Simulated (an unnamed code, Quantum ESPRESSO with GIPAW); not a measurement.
**11B NMR of Boron, calculated**

What would the 11B NMR spectrum of Boron look like, and which site gives which line?

Method: DFT, PBEsol, plane-wave PAW (pslibrary 1.0.0 recipes), scalar-relativistic, GIPAW; a patched development version of the program, in Quantum ESPRESSO with GIPAW 8.0dev (patched build).

## Step 1: Starting point

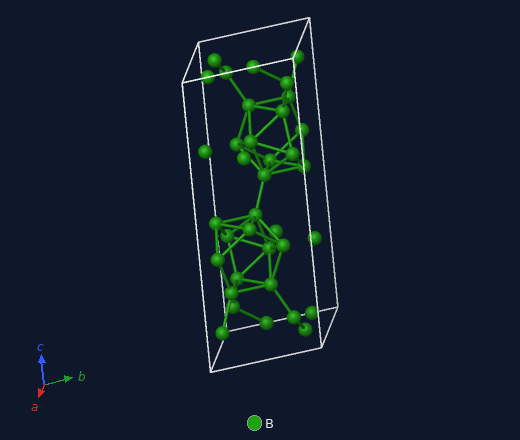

The cell as given, slightly off an axis (boron green). This picture shows the conventional cell, with its axes. Bonds to atoms that aren't drawn are left out.

The cell is an entry of the Crystallography Open Database; it need not be the form that is stable at ambient conditions.

This structure had its atoms relaxed beforehand (DFT, PBEsol, plane-wave PAW, default files (PAW set soft_2), scalar-relativistic, the unnamed code), starting from the database entry, since shieldings follow bond lengths closely.

## Step 2: Self-consistent run

First the ground state. The response equations take the occupied wavefunctions as exact, so conv_thr is set much tighter than for an energy. No empty states are asked for: the response is solved without them. The mesh has a spacing of 0.32 Å⁻¹ at most. The PAW files were made with ld1.x from the pslibrary 1.0.0 recipes, with GIPAW reconstruction switched on.

File scf.in:

```
&control
  calculation = 'scf'
  prefix = 'x'
  outdir = './tmp/'
  pseudo_dir = './'
/
&system
  ibrav = 0
  nat = 12
  ntyp = 1
  ecutwfc = 55
  ecutrho = 330
  nbnd = 18
/
&electrons
  conv_thr = 1.0d-10
  mixing_beta = 0.7
  electron_maxstep = 100
/
ATOMIC_SPECIES
  B 10.810 B.pbesol-n-kjpaw_psl.1.0.0-gipaw.UPF
CELL_PARAMETERS angstrom
  2.45895000 1.41967544 4.19350000
  -2.45895000 1.41967544 4.19350000
  0.00000000 -2.83935089 4.19350000
ATOMIC_POSITIONS crystal
  B 0.77929072 0.77929072 0.36890887
  B 0.36890887 0.77929072 0.77929072
  B 0.77929072 0.36890887 0.77929072
  B 0.63109113 0.22070928 0.22070928
  B 0.22070928 0.22070928 0.63109113
  B 0.22070928 0.63109113 0.22070928
  B 0.98981481 0.98981481 0.34557242
  B 0.34557242 0.98981481 0.98981481
  B 0.98981481 0.34557242 0.98981481
  B 0.65442758 0.01018519 0.01018519
  B 0.01018519 0.01018519 0.65442758
  B 0.01018519 0.65442758 0.01018519
K_POINTS automatic
  5 5 5 0 0 0
```

Started as:

```
$ mpirun -np 4 pw.x -nk 4 -in scf.in > scf.out
```

Output:

```text
using ibrav=0 with symmetry is DISCOURAGED, use correct ibrav instead

     bravais-lattice index     =            0
     lattice parameter (alat)  =       9.5702  a.u.
     unit-cell volume          =     592.7387 (a.u.)^3
     number of atoms/cell      =           12
     number of atomic types    =            1
     number of electrons       =        36.00
     number of Kohn-Sham states=           18
     kinetic-energy cutoff     =      55.0000  Ry
     charge density cutoff     =     330.0000  Ry
     scf convergence threshold =      1.0E-10
     mixing beta               =       0.7000
     number of iterations used =            8  plain     mixing
     Exchange-correlation= SLA-PW-PSX-PSC
                           (   1   4  10   8   0   0   0)
[...]
B                 3.00    10.81000     B ( 1.00)

     12 Sym. Ops., with inversion, found
[...]
number of k points=    19
[...]
Dense  grid:    59931 G-vectors     FFT dimensions: (  60,  60,  60)

     Smooth grid:    32587 G-vectors     FFT dimensions: (  45,  45,  45)

     Check: negative core charge=   -0.000001

     Initial potential from superposition of free atoms

     starting charge      35.9966, renormalised to      36.0000
     Starting wfcs are   48 randomized atomic wfcs

     Self-consistent Calculation

     iteration #  1     ecut=    55.00 Ry     beta= 0.70
     Davidson diagonalization with overlap
     ethr =  1.00E-02,  avg # of iterations =  2.0

     total energy              =    -134.24603508 Ry
     estimated scf accuracy    <       0.88496390 Ry

     iteration #  2     ecut=    55.00 Ry     beta= 0.70
     Davidson diagonalization with overlap
     ethr =  2.46E-03,  avg # of iterations =  2.7

     total energy              =    -134.42653584 Ry
     estimated scf accuracy    <       0.21009592 Ry

     iteration #  3     ecut=    55.00 Ry     beta= 0.70
     Davidson diagonalization with overlap
     ethr =  5.84E-04,  avg # of iterations =  2.3

     total energy              =    -134.47249712 Ry
     estimated scf accuracy    <       0.00409925 Ry

[...]
total energy              =    -134.47322713 Ry
[...]
iteration # 10     ecut=    55.00 Ry     beta= 0.70
     Davidson diagonalization with overlap
     ethr =  1.49E-12,  avg # of iterations =  5.9

     total energy              =    -134.47322713 Ry
     estimated scf accuracy    <          1.3E-10 Ry

     iteration # 11     ecut=    55.00 Ry     beta= 0.70
     Davidson diagonalization with overlap
     ethr =  3.71E-13,  avg # of iterations =  2.1

     End of self-consistent calculation
     [one-electron energies left out]

!    total energy              =    -134.47322713 Ry
     total all-electron energy =      -593.515402 Ry
     estimated scf accuracy    <          3.1E-11 Ry

     The total energy is the sum of the following terms:
     one-electron contribution =      26.46856250 Ry
     hartree contribution      =       8.31948272 Ry
     xc contribution           =     -35.19764429 Ry
     ewald contribution        =     -74.21675622 Ry
     one-center paw contrib.   =     -59.84687184 Ry

     convergence has been achieved in  11 iterations
[...]
JOB DONE.
```

Run time: 15 s. Hardware: 4 MPI ranks of Arm Neoverse V2, shared host; peak memory 0.42 GiB; 58 s of CPU time.

It converged in 11 cycles to an estimated accuracy of 3e-11 Ry, on 19 irreducible k-points.

## Step 3: Magnetic response

A uniform field breaks periodicity, so gipaw.x applies it as a wave of small q and takes the limit. It solves for the first-order states, builds the induced current and gets the field at each nucleus by Biot–Savart; the PAW spheres add what the smooth waves miss near the nuclei. pawproj makes the reconstruction use the PAW data sets' own projectors.

File nmr.in:

```
&inputgipaw
  job = 'nmr'
  prefix = 'x'
  tmp_dir = './tmp/'
  restart_mode = 'from_scratch'
  verbosity = 'low'
  q_gipaw = 0.01
  spline_ps = .true.
  conv_threshold = 1.0d-14
  use_nmr_macroscopic_shape = .false.
  pawproj(1) = .true.
/
```

Started as:

```
$ mpirun -np 4 gipaw.x -in nmr.in > nmr.out
```

Output:

```text
[banner, memory and clock lines left out]
[a note of our patched build left out]

     Parallelizing q-star over 1 images

     IMPORTANT: XC functional enforced from input :
     Exchange-correlation= PBESOL
                           (   1   4  10   8   0   0   0)
     Any further DFT definition will be discarded
     Please, verify this is what you really want

     Check: negative core charge=   -0.000001
[...]
WARNING: some symmetry operations do not permute x, y and z, so the susceptibility and the shape term are
     wrong: all shieldings move alike (in wurtzite BN nosym gave 13 and 6 ppm more at 3 and 6 points an axis).
     Run pw.x with nosym, and raise the mesh until the susceptibility stays

     alpha_pv=     32.0941 eV

     spline_ps is .false., expect some extrapolation errors

     q-space interpolation up to    66.00 Rydberg

     GIPAW job: nmr
     NMR macroscopic correction: no
[...]
Computing the magnetic susceptibility     isolve=0    ethr=  0.1000E-13
     Starting from scratch
     k-point #    1 of    19      pool #  1    cpu time:       0.3
[...]
End of magnetic susceptibility calculation

     f-sum rule (1st term):
           -35.8153          0.0000          0.0000
             0.0000        -35.8153         -0.0000
            -0.0000         -0.0000        -35.7740

     f-sum rule (2nd term):
            -0.0026          0.0000          0.0000
            -0.0000         -0.0026         -0.0000
             0.0000         -0.0000         -0.0015

     f-sum rule (should be   -35.7647):
           -35.8179          0.0000          0.0000
             0.0000        -35.8179         -0.0000
            -0.0000         -0.0000        -35.7756

[... susceptibilities left out ...]
     Contributions to the NMR chemical shifts: -------------------------------

     Macroscopic shape contribution in ppm:                    0.00
             0.0000          0.0000          0.0000
             0.0000          0.0000          0.0000
             0.0000          0.0000          0.0000

     Core contribution in ppm:

     Atom  1  B   pos: (  0.000000  0.230084  1.596054)  core sigma:         164.77
     Atom  2  B   pos: ( -0.199258 -0.115042  1.596054)  core sigma:         164.77
     Atom  3  B   pos: (  0.199258 -0.115042  1.596054)  core sigma:         164.77
     Atom  4  B   pos: (  0.199258  0.115042  0.888089)  core sigma:         164.77
     Atom  5  B   pos: ( -0.000000 -0.230084  0.888089)  core sigma:         164.77
     Atom  6  B   pos: ( -0.199258  0.115042  0.888089)  core sigma:         164.77
     Atom  7  B   pos: ( -0.000000  0.361199  1.925378)  core sigma:         164.77
     Atom  8  B   pos: ( -0.312808 -0.180600  1.925378)  core sigma:         164.77
     Atom  9  B   pos: (  0.312808 -0.180600  1.925378)  core sigma:         164.77
     Atom 10  B   pos: (  0.312808  0.180600  0.558765)  core sigma:         164.77
     Atom 11  B   pos: (  0.000000 -0.361199  0.558765)  core sigma:         164.77
     Atom 12  B   pos: ( -0.312808  0.180600  0.558765)  core sigma:         164.77

     Bare contribution in ppm:

     Atom  1  B   pos: (  0.000000  0.230084  1.596054)  bare sigma:         -49.43
[...]
Atom  2  B   pos: ( -0.199258 -0.115042  1.596054)  bare sigma:         -49.43
[...]
Atom  3  B   pos: (  0.199258 -0.115042  1.596054)  bare sigma:         -49.43
[...]
Atom  4  B   pos: (  0.199258  0.115042  0.888089)  bare sigma:         -49.43
[...]
Atom  5  B   pos: ( -0.000000 -0.230084  0.888089)  bare sigma:         -49.43
[...]
Atom  6  B   pos: ( -0.199258  0.115042  0.888089)  bare sigma:         -49.43
[...]
Atom  7  B   pos: ( -0.000000  0.361199  1.925378)  bare sigma:         -46.56
[...]
Atom  8  B   pos: ( -0.312808 -0.180600  1.925378)  bare sigma:         -46.56
[...]
Atom  9  B   pos: (  0.312808 -0.180600  1.925378)  bare sigma:         -46.56
[...]
Atom 10  B   pos: (  0.312808  0.180600  0.558765)  bare sigma:         -46.56
[...]
Atom 11  B   pos: (  0.000000 -0.361199  0.558765)  bare sigma:         -46.56
[...]
Atom 12  B   pos: ( -0.312808  0.180600  0.558765)  bare sigma:         -46.56
[...]
Diamagnetic contribution in ppm:

     Atom  1  B   pos: (  0.000000  0.230084  1.596054)  dia sigma:           3.13
[...]
Atom  2  B   pos: ( -0.199258 -0.115042  1.596054)  dia sigma:           3.13
[...]
Atom  3  B   pos: (  0.199258 -0.115042  1.596054)  dia sigma:           3.13
[...]
Atom  4  B   pos: (  0.199258  0.115042  0.888089)  dia sigma:           3.13
[...]
Atom  5  B   pos: ( -0.000000 -0.230084  0.888089)  dia sigma:           3.13
[...]
Atom  6  B   pos: ( -0.199258  0.115042  0.888089)  dia sigma:           3.13
[...]
Atom  7  B   pos: ( -0.000000  0.361199  1.925378)  dia sigma:           3.33
[...]
Atom 10  B   pos: (  0.312808  0.180600  0.558765)  dia sigma:           3.33
[...]
Atom 11  B   pos: (  0.000000 -0.361199  0.558765)  dia sigma:           3.33
[...]
Atom 12  B   pos: ( -0.312808  0.180600  0.558765)  dia sigma:           3.33
[...]
Paramagnetic contribution in ppm:

     Atom  1  B   pos: (  0.000000  0.230084  1.596054)  para sigma:         -37.98
[...]
Atom  2  B   pos: ( -0.199258 -0.115042  1.596054)  para sigma:         -37.98
[...]
Atom  3  B   pos: (  0.199258 -0.115042  1.596054)  para sigma:         -37.98
[...]
Atom  4  B   pos: (  0.199258  0.115042  0.888089)  para sigma:         -37.98
[...]
Atom  5  B   pos: ( -0.000000 -0.230084  0.888089)  para sigma:         -37.98
[...]
Atom  6  B   pos: ( -0.199258  0.115042  0.888089)  para sigma:         -37.98
[...]
Atom  7  B   pos: ( -0.000000  0.361199  1.925378)  para sigma:         -38.17
[...]
Atom  8  B   pos: ( -0.312808 -0.180600  1.925378)  para sigma:         -38.17
[...]
Atom  9  B   pos: (  0.312808 -0.180600  1.925378)  para sigma:         -38.17
[...]
Atom 10  B   pos: (  0.312808  0.180600  0.558765)  para sigma:         -38.17
[...]
Atom 11  B   pos: (  0.000000 -0.361199  0.558765)  para sigma:         -38.17
[...]
Atom 12  B   pos: ( -0.312808  0.180600  0.558765)  para sigma:         -38.17
[...]
Paramagnetic US occ-occ contribution in ppm:

     Atom  1  B   pos: (  0.000000  0.230084  1.596054)  para_oo sigma:          -0.01
[...]
Atom  2  B   pos: ( -0.199258 -0.115042  1.596054)  para_oo sigma:          -0.01
[...]
Atom  3  B   pos: (  0.199258 -0.115042  1.596054)  para_oo sigma:          -0.01
[...]
Atom  4  B   pos: (  0.199258  0.115042  0.888089)  para_oo sigma:          -0.01
[...]
Atom  5  B   pos: ( -0.000000 -0.230084  0.888089)  para_oo sigma:          -0.01
[...]
Atom  6  B   pos: ( -0.199258  0.115042  0.888089)  para_oo sigma:          -0.01
[...]
Atom  7  B   pos: ( -0.000000  0.361199  1.925378)  para_oo sigma:          -0.01
[...]
Atom  8  B   pos: ( -0.312808 -0.180600  1.925378)  para_oo sigma:          -0.01
[...]
Atom  9  B   pos: (  0.312808 -0.180600  1.925378)  para_oo sigma:          -0.01
[...]
Atom 10  B   pos: (  0.312808  0.180600  0.558765)  para_oo sigma:          -0.01
[...]
Atom 11  B   pos: (  0.000000 -0.361199  0.558765)  para_oo sigma:          -0.01
[...]
Atom 12  B   pos: ( -0.312808  0.180600  0.558765)  para_oo sigma:          -0.01
[...]
Paramagnetic US L_R Q_R contribution in ppm:

     Atom  1  B   pos: (  0.000000  0.230084  1.596054)  para_lq sigma:          -2.89
[...]
Atom  2  B   pos: ( -0.199258 -0.115042  1.596054)  para_lq sigma:          -2.89
[...]
Atom  3  B   pos: (  0.199258 -0.115042  1.596054)  para_lq sigma:          -2.89
[...]
Atom  4  B   pos: (  0.199258  0.115042  0.888089)  para_lq sigma:          -2.89
[...]
Atom  5  B   pos: ( -0.000000 -0.230084  0.888089)  para_lq sigma:          -2.89
[...]
Atom  6  B   pos: ( -0.199258  0.115042  0.888089)  para_lq sigma:          -2.89
[...]
Atom  7  B   pos: ( -0.000000  0.361199  1.925378)  para_lq sigma:          -3.01
[...]
Atom  8  B   pos: ( -0.312808 -0.180600  1.925378)  para_lq sigma:          -3.01
[...]
Atom  9  B   pos: (  0.312808 -0.180600  1.925378)  para_lq sigma:          -3.01
[...]
Atom 10  B   pos: (  0.312808  0.180600  0.558765)  para_lq sigma:          -3.01
[...]
Atom 11  B   pos: (  0.000000 -0.361199  0.558765)  para_lq sigma:          -3.01
[...]
Atom 12  B   pos: ( -0.312808  0.180600  0.558765)  para_lq sigma:          -3.01
[...]
Total NMR chemical shifts in ppm: ---------------------------------------
     (adopting the Simpson convention for anisotropy and asymmetry)-----------

     Atom  1  B   pos: (  0.000000  0.230084  1.596054)  Total sigma:          77.59
            79.2438         -0.0000          0.0000
             0.0000         65.8126         -6.9223
             0.0000        -21.6842         87.7143

     B       1    anisotropy:    -28.26    eta:    0.8245
[...]
Atom  2  B   pos: ( -0.199258 -0.115042  1.596054)  Total sigma:          77.59
[... its tensor is left out ...]
     Atom  3  B   pos: (  0.199258 -0.115042  1.596054)  Total sigma:          77.59
[... its tensor is left out ...]
     Atom  4  B   pos: (  0.199258  0.115042  0.888089)  Total sigma:          77.59
[... its tensor is left out ...]
     Atom  5  B   pos: ( -0.000000 -0.230084  0.888089)  Total sigma:          77.59
[... its tensor is left out ...]
     Atom  6  B   pos: ( -0.199258  0.115042  0.888089)  Total sigma:          77.59
[... its tensor is left out ...]
     Atom  7  B   pos: ( -0.000000  0.361199  1.925378)  Total sigma:          80.34
            73.0242          0.0000          0.0000
             0.0000         81.5477          0.6312
             0.0000        -10.6464         86.4522

     B       7    anisotropy:     13.85    eta:    0.5848
[...]
Atom  8  B   pos: ( -0.312808 -0.180600  1.925378)  Total sigma:          80.34
[... its tensor is left out ...]
     Atom  9  B   pos: (  0.312808 -0.180600  1.925378)  Total sigma:          80.34
[... its tensor is left out ...]
     Atom 10  B   pos: (  0.312808  0.180600  0.558765)  Total sigma:          80.34
[... its tensor is left out ...]
     Atom 11  B   pos: (  0.000000 -0.361199  0.558765)  Total sigma:          80.34
[... its tensor is left out ...]
     Atom 12  B   pos: ( -0.312808  0.180600  0.558765)  Total sigma:          80.34
[... its tensor is left out ...]
```

Elapsed: 4.1 min, on 4 MPI ranks; peak memory 0.35 GiB.

The f-sum rule is met to 0.053 of 35.8 (0.1 %). Converged shieldings require that this miss be small, but a small miss does not prove them. gipaw.x warns that with these symmetry operations the susceptibility and the shape term are unreliable; the other terms are not touched.

From the symmetric part of each tensor, with principal values σ11 ≤ σ22 ≤ σ33: σ_iso is their mean, the span is σ33 − σ11 and the skew 3(σ_iso − σ22)/span. (gipaw.x prints an anisotropy in another convention.)

```csv
site,atom no.,atoms in cell,σ_iso (ppm),span (ppm),skew
B(1),1,6,77.6,36.0,-0.14
B(2),7,6,80.3,16.6,0.35
```

The macroscopic shape term is switched off. For a spherical sample the valence susceptibility of this run would add about 13 ppm to every site, a rough estimate, since the susceptibility converges slowly and lacks part of the PAW terms, above all in hexagonal and trigonal cells. Differences within the crystal don't depend on it, but shieldings of different compounds can't be compared to better than a few ppm without it.

In this run the largest span is that of B(1) (site symmetry m), with principal values 58.7, 79.2 and 94.8 ppm.

How the isotropic values are made up (ppm). The core part is that of the free atom's core; bare is the current of the smooth valence states; the last two are what the PAW spheres add to the diamagnetic and the paramagnetic current:

```csv
site,core,bare,"reconstruction, dia","reconstruction, para"
B(1),164.8,-49.4,3.1,-40.9
B(2),164.8,-46.6,3.3,-41.2
```

[end of part 1 of 2]

[Banner, clock, file and message-heading lines were taken out of the pw.x and gipaw.x logs.]

[Logs are printed without paths, hosts, clocks, repeated set-up lines and the standing remarks that a program may print on its own settings, such as how far it seeks lower states.]

[Hosts, paths, dates, database ids (printed as entryN), source tags and the programs' standing remarks are cut or masked in the printed files.]

[Where no reference line passes its bar on scatter, no shift is given, so a measured shift of this compound may stand uncompared.]
